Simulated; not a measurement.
NH₃: geometry relaxation

The run: geometry relaxation of NH₃. Method and program: RKS PBE0-D4/def2-TZVP.

Figures and captions count atoms from 1; the log counts them from 0 in places.

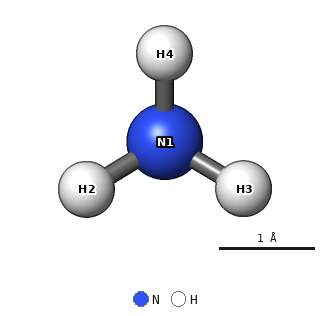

*The starting structure (ball-and-stick view, seen on its broad side; atoms are numbered from 1 in the order of the input).*

Bond lengths as drawn: H–N 1.02 Å.

**Summary**

```tsv
quantity	value
outcome	converged
total energy	−1537.8084 eV
mean-field energy	−1537.7993 eV
dispersion energy	−0.0091 eV
SCF solution under orbital rotations	stable
largest force (length of the vector) at the end	0.002 eV/Å
dipole moment	1.69 D
hardware	8 threads of AMD EPYC, 31 GiB of memory available, shared host
wall time	1.2 s (CPU time 4.9 s)
peak memory	0.5 GiB
```

**Input**
```yaml
crystal:
  periodic: [false, false, false]
  atoms:
    - {symbol: N, position_ang: [1.189373, 0.642935, -0.649816]}
    - {symbol: H, position_ang: [1.434604, 1.231266, 0.140586]}
    - {symbol: H, position_ang: [1.773994, -0.187197, -0.639511]}
    - {symbol: H, position_ang: [1.372204, 1.159135, -1.508850]}
basis:
  gaussian: {orbitals: def2-TZVP}
hamiltonian: {xc: pbe0, dispersion: d4}
relax: {f_tol: 0.005, max_steps: 200}
```

Run as:
```bash
dft run in.yaml --threads 8 --pin off --events-out ev --progress --plain --max-ram 19148MiB
```

**Output**
```
Functional definition: PBE0
  name "PBE0"
  cite "Adamo & Barone, J. Chem. Phys. 110, 6158 (1999) doi:10.1063/1.478522"
  cite "Perdew, Burke & Ernzerhof, Phys. Rev. Lett. 77, 3865 (1996) doi:10.1103/PhysRevLett.77.3865"
  parent pbe
  parameter a = 0.25
  parameter kappa = 0.804
  parameter beta = 0.06672455060314922
  exchange = (1 - a)*pbe_x(kappa = kappa, mu = beta*pi^2/3) + a*exact_x
  correlation = pbe_c(beta = beta)
287 factors; their error is unknown
mean field evaluation 1: about -1532.4553 eV, gradient 5.4e1 eV
mean field evaluation 2: about -1527.9563 eV, gradient 6.8e1 eV
mean field evaluation 4: about -1537.7945 eV, gradient 1.2e-1 eV
mean field evaluation 8: about -1537.7927 eV, gradient 2.2e-1 eV
mean field -1537.79276993 eV, -56.5128419417 hartree, gradient 5.6e-5 eV, S^2 0.000000; 0 other end points of the search recorded, 0 dependent functions left out
the calculation of the forces begins
reference -1537.79278637 eV, -56.5128425456 hartree; 5, 5 occupied and 44, 44 virtual orbitals, 287 factors
relax step   1: F+E_penalty+E_count = -1537.80188015 eV  Δ(F+E_penalty+E_count) = +0.000e0 eV  max|allowed force component| = 3.278e-1 eV/Å  Δτ_max = 0.0000 Å  (21 SCF iters, accepted)
these checks for a lower state are left out or cut short: starts, cluster_reference, orbital_swaps, neighbouring_geometries, increment
287 factors; their error is unknown
mean field evaluation 16: about -1537.7999 eV, gradient 1.3e-3 eV
mean field -1537.79828070 eV, -56.5130444588 hartree, gradient 8.7e-6 eV, S^2 0.000000; 0 other end points of the search recorded, 0 dependent functions left out
the calculation of the forces begins
reference -1537.79829705 eV, -56.5130450595 hartree; 5, 5 occupied and 44, 44 virtual orbitals, 287 factors
relax step   2: F+E_penalty+E_count = -1537.80737931 eV  Δ(F+E_penalty+E_count) = -5.499e-3 eV  max|allowed force component| = 1.124e-1 eV/Å  Δτ_max = 0.0100 Å  (25 SCF iters, accepted)
these checks for a lower state are left out or cut short: starts, cluster_reference, orbital_swaps, neighbouring_geometries, increment
287 factors; their error is unknown
mean field -1537.79929609 eV, -56.5130817734 hartree, gradient 8.6e-6 eV, S^2 0.000000; 0 other end points of the search recorded, 0 dependent functions left out
the calculation of the forces begins
reference -1537.79931237 eV, -56.5130823719 hartree; 5, 5 occupied and 44, 44 virtual orbitals, 287 factors
relax step   3: F+E_penalty+E_count = -1537.80840901 eV  Δ(F+E_penalty+E_count) = -1.030e-3 eV  max|allowed force component| = 1.720e-2 eV/Å  Δτ_max = 0.0089 Å  (26 SCF iters, accepted)
these checks for a lower state are left out or cut short: starts, cluster_reference, orbital_swaps, neighbouring_geometries, increment
287 factors; their error is unknown
mean field evaluation 32: about -1537.7993 eV, gradient 4.9e-5 eV
mean field -1537.79931129 eV, -56.5130823320 hartree, gradient 8.6e-6 eV, S^2 0.000000; 0 other end points of the search recorded, 0 dependent functions left out
the calculation of the forces begins
reference -1537.79932756 eV, -56.5130829301 hartree; 5, 5 occupied and 44, 44 virtual orbitals, 287 factors
relax step   4: F+E_penalty+E_count = -1537.80842712 eV  Δ(F+E_penalty+E_count) = -1.810e-5 eV  max|allowed force component| = 1.376e-3 eV/Å  Δτ_max = 0.0013 Å  (26 SCF iters, accepted)
```

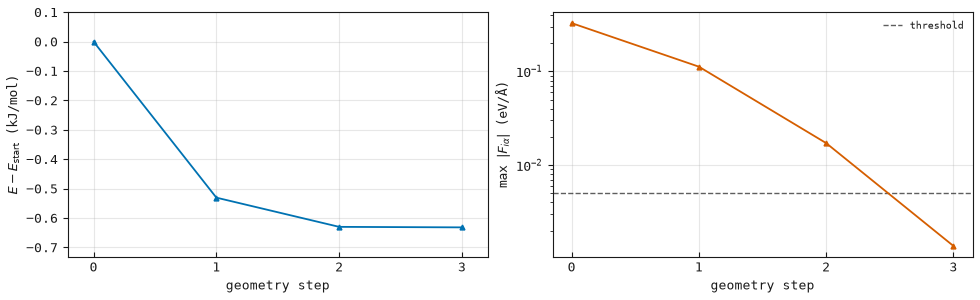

*Progress of the relaxation, step by step (the first geometry is step 0 here and step 1 in the log).*

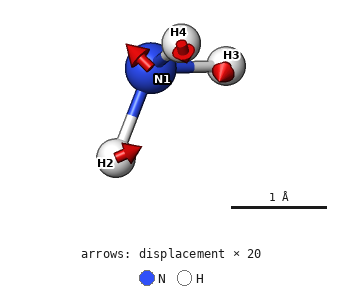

*The starting structure with the displacements as red arrows, magnified 20 times (ball-and-stick view, seen at a tilt). The two geometries are laid on each other by the best rigid fit.*

The energy falls by 0.63 kJ/mol in 3 geometry steps. The largest force component goes from 0.33 to 0.0014 eV/Å. The largest move after the best rigid fit is that of N1, 0.019 Å. Largest moves by element: N 0.019 Å, H 0.015 Å. (Atoms are counted from 1 in the order of the input.)

```
287 factors; their error is unknown
mean field -1537.79931129 eV, -56.5130823320 hartree, gradient 8.6e-6 eV, S^2 0.000000; 1 other end points of the search recorded, 0 dependent functions left out
the calculation of the forces begins
reference -1537.79932756 eV, -56.5130829301 hartree; 5, 5 occupied and 44, 44 virtual orbitals, 287 factors
Total energy: -1537.80844339 eV, -56.5134179307 hartree
Atom 0 at     1.170598     0.638959    -0.650745 Å, force     0.000247     0.000813    -0.001364 eV/Å
Atom 1 at     1.442639     1.224800     0.129072 Å, force     0.000380    -0.001376    -0.000375 eV/Å
Atom 2 at     1.776848    -0.172003    -0.639124 Å, force    -0.000207     0.001086     0.000976 eV/Å
Atom 3 at     1.380089     1.154383    -1.496794 Å, force    -0.000420    -0.000523     0.000762 eV/Å
Dipole moment:     0.340276     0.090797    -0.017056 e Å
```

**Trajectory as extended XYZ (Å, eV, eV/Å), 4 frames, from step=1 to step=4**
```
4
Properties=species:S:1:pos:R:3:forces:R:3 step=1 energy=-1537.80188
N     1.1894    0.6429   -0.6498   -0.0489   0.0675  -0.1437
H     1.4346    1.2313    0.1406    0.0562  -0.1395  -0.1979
H     1.7740   -0.1872   -0.6395   -0.0359   0.2456   0.0137
H     1.3722    1.1591   -1.5089    0.0286  -0.1736   0.3278
4
Properties=species:S:1:pos:R:3:forces:R:3 step=2 energy=-1537.80738
N     1.1805    0.6412   -0.6505   -0.1124  -0.0031  -0.0431
H     1.4386    1.2270    0.1329    0.0473  -0.0146  -0.0191
H     1.7747   -0.1776   -0.6396    0.0345   0.0390   0.0103
H     1.3763    1.1555   -1.5005    0.0306  -0.0213   0.0519
4
Properties=species:S:1:pos:R:3:forces:R:3 step=3 energy=-1537.80841
N     1.1719    0.6394   -0.6510   -0.0172  -0.0064   0.0041
H     1.4422    1.2247    0.1296    0.0050   0.0029  -0.0023
H     1.7766   -0.1725   -0.6389    0.0051   0.0023  -0.0026
H     1.3795    1.1546   -1.4974    0.0071   0.0013   0.0008
4
Properties=species:S:1:pos:R:3:forces:R:3 step=4 energy=-1537.80843
N     1.1706    0.6390   -0.6507    0.0002   0.0008  -0.0014
H     1.4426    1.2248    0.1291    0.0004  -0.0014  -0.0004
H     1.7768   -0.1720   -0.6391   -0.0002   0.0011   0.0010
H     1.3801    1.1544   -1.4968   -0.0004  -0.0005   0.0008
```

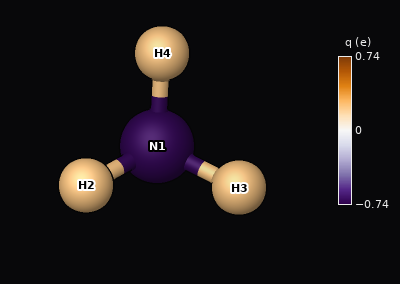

*Mulliken charges, as the colour of each atom (ball-and-stick view, seen at a tilt; atoms are numbered from 1 in the order of the input; Mulliken charges depend strongly on the basis).*

By element: N −0.70 and H +0.23 e.
